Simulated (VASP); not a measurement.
# Bands of Mo₃Si along high-symmetry lines, by element

Mo₃Si (space group Pm3̄n, No. 223), with a = 4.889 Å. Calculated in VASP with the PBEsol functional (6 × 6 × 6 k-points). The size of the dots shows how much of each state lies on each element, as shares of the weight projected on atoms.

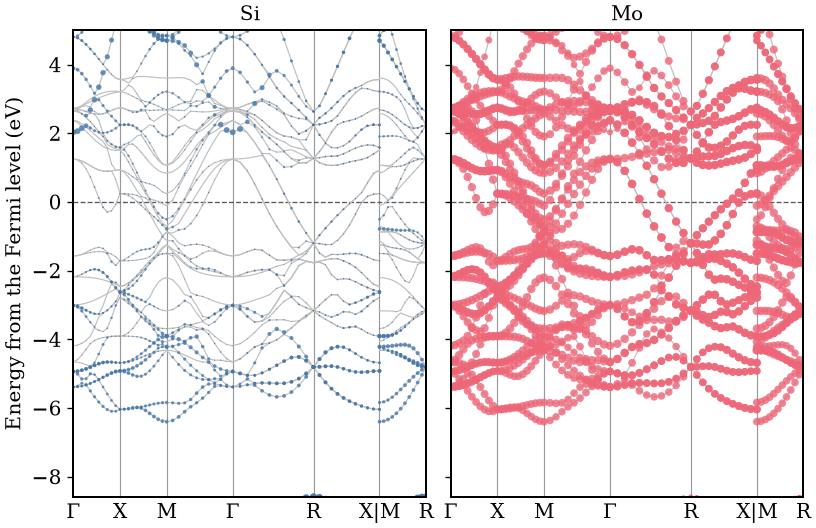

Within 0.3 eV of the Fermi level the states on these lines have 98 % of their weight on Mo and 2 % on Si. Spin–orbit coupling isn't included.

Run time: 18 s on 8 MPI ranks of Intel Xeon 6975P-C (Granite Rapids), shared host (VASP, SCF and bands, PBEsol, SiMo3, 8 atoms, k-mesh 6×6×6, cutoff 400 eV).
